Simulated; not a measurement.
# Al₂H (quartet): inputs that go wrong at distance Al1–H3 = 2.539 Å

2 inputs are run for Al₂H (quartet) as typed; the log has to tell whether the result can be used and what must change.

The runs use an electronic-structure code, Gaussian basis; the settings change from run to run.

19 further runs of the same task are left out: 17 that didn't finish, 2 set aside as unsound or not needed.

## 1. The geometry

The geometry derives from a PBE0/def2-TZVP stationary point (not a proven minimum). One bond is set to the value named and the two fragments are kept rigid.

3 atoms, charge 0, spin multiplicity 4.

Atoms are counted from 1 here; the program's logs count them from 0.

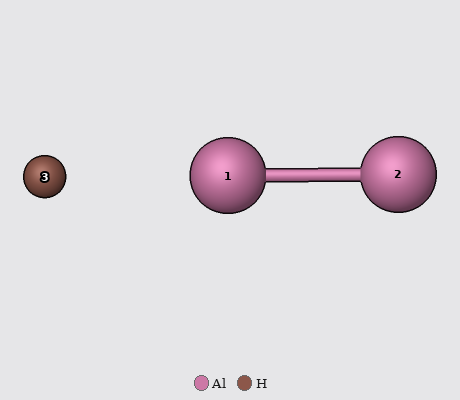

The structure; aluminium pink, hydrogen brown; atoms are numbered from 1 in the order of the file.

Coordinates:

```xyz
3
Al2H
Al    0.0000    0.0000   -0.0595
Al    0.0000    0.0000   -2.4199
H     0.0000    0.0000    2.4795
```

## 2. Try 1

File in.yaml:

```yaml
crystal:
  periodic: [false, false, false]
  atoms:
    - {symbol: Al, position_ang: [0.000000, 0.000000, -0.031502]}
    - {symbol: Al, position_ang: [0.000000, 0.000000, -1.280634]}
    - {symbol: H, position_ang: [0.000000, 0.000000, 1.312137]}
basis:
  gaussian: {orbitals: 6-31G}
magnetization: {spin_polarized: true, initial_magnetization: 3}
correlation: {method: ccsd_t, electrons: all}
```

Command:

```bash
> dft run in.yaml --threads 1 --pin off --events-out ev --progress --plain --max-ram 2393MiB
```

What it wrote:

```text
Functional definition: HF
  name "HF"
  cite "Fock, Z. Phys. 61, 126 (1930) doi:10.1007/BF01340294"
  parent pbe
  exchange = exact_x
  correlation = 0
313 factors; integrals over basis functions are off by at most 7.7e-5 eV
mean field evaluation 1: about -13151.6571 eV, gradient 5.9e0 eV
mean field evaluation 2: about -13151.7435 eV, gradient 6.0e0 eV
mean field evaluation 4: about -13152.3879 eV, gradient 8.9e-1 eV
mean field evaluation 8: about -13152.4196 eV, gradient 7.0e-4 eV
mean field evaluation 16: about -13152.2737 eV, gradient 8.9e-1 eV
mean field evaluation 32: about -13149.1599 eV, gradient 8.7e-4 eV
mean field evaluation 64: about -13149.1599 eV, gradient 2.0e-4 eV
mean field -13152.41961785 eV, -483.3425059258 hartree, gradient 2.0e-6 eV, S^2 3.751483; 1 other end points of the search recorded, 0 dependent functions left out
determinant -13152.41961785 eV, -483.3425059258 hartree, with singles and doubles -13154.05907861 eV, -483.4027549974 hartree
determinant -13149.15990138 eV, -483.2227135551 hartree, with singles and doubles -13150.96933225 eV, -483.2892089130 hartree
reference -13152.41961785 eV, -483.3425059258 hartree; 15, 12 occupied and 13, 16 virtual orbitals, 313 factors
second order -1.18495650 eV of doubles, -0.00000000 eV of singles
cycle   1  -1.63930704 eV  change    1.5e-4 eV  update   2.8e-4
cycle   2  -1.63925241 eV  change    5.5e-5 eV  update   1.6e-4
cycle   3  -1.63923483 eV  change    1.8e-5 eV  update   5.6e-5
cycle   4  -1.63924264 eV  change   -7.8e-6 eV  update   2.0e-5
perturbative correction -0.03261419 eV, -0.0011985493 hartree
Total energy: -13154.09147467 eV, -483.4039455308 hartree
```

It took 5 s on 1 thread of Intel Xeon at 2.50GHz, shared host.

**Diagnosis.** The run converged, which proves nothing about the input. The coordinates are scaled by the bohr-ångström factor. The shortest distance is 1.25 Å, against 2.36 Å in the geometry of step 1. Its energy belongs to another geometry. Cure: restore the coordinates in ångström.

## 3. Try 2

File in.yaml:

```yaml
crystal:
  periodic: [false, false, false]
  atoms:
    - {symbol: Al, position_ang: [0.000000, 0.000000, -0.031502]}
    - {symbol: Al, position_ang: [0.000000, 0.000000, -1.280634]}
    - {symbol: H, position_ang: [0.000000, 0.000000, 1.312137]}
basis:
  gaussian: {orbitals: cc-pVTZ-DK}
magnetization: {spin_polarized: false, initial_magnetization: 3}
correlation: {active_space: {ras: {orbitals: [2, 3, 67], electrons: 7, max_holes: 2, max_particles: 2}, fixed_orbitals: true}}
```

Same command.

What it wrote:

```text
Functional definition: HF
  name "HF"
  cite "Fock, Z. Phys. 61, 126 (1930) doi:10.1007/BF01340294"
  parent pbe
  exchange = exact_x
  correlation = 0
510 factors; integrals over basis functions are off by at most 1.7e-3 eV
mean field evaluation 1: about -13178.1487 eV, gradient 8.5e0 eV
mean field evaluation 2: about -13178.1693 eV, gradient 8.5e0 eV
mean field evaluation 4: about -13179.1327 eV, gradient 1.1e0 eV
mean field evaluation 8: about -13179.1474 eV, gradient 2.7e-3 eV
mean field evaluation 16: about -13178.8627 eV, gradient 2.5e0 eV
mean field -13179.14739602 eV, -484.3247336569 hartree, gradient 5.7e-6 eV, S^2 3.750000; 2 other end points of the search recorded, 0 dependent functions left out
reference -13179.14739602 eV, -484.3247336569 hartree; 15, 12 occupied and 67, 70 virtual orbitals, 510 factors
state -13182.71065664 eV, -484.4556810694 hartree
Total energy: -13182.71065664 eV, -484.4556810694 hartree
Relativity: scalar
```

It took 38 s on 1 thread of Intel Xeon at 2.50GHz, shared host.

Diagnosis: The run converged, which proves nothing about the input. The coordinates are scaled by the bohr-ångström factor. The shortest distance is 1.25 Å, against 2.36 Å in the geometry of step 1. Its energy belongs to another geometry. To mend it, restore the coordinates in ångström.

## 4. How the runs ended

```tsv
try	level	ended	cause	time
1	CCSD(T) on UHF/6-31G	converged	the coordinates are scaled by the bohr-ångström factor	5 s
2	CISD/cc-pVTZ-DK	converged	the coordinates are scaled by the bohr-ångström factor	38 s
```

2 converged. The input that converges on a wrong geometry or spin is the dangerous one: no error points at it, so geometry and ⟨S²⟩ have to be checked.
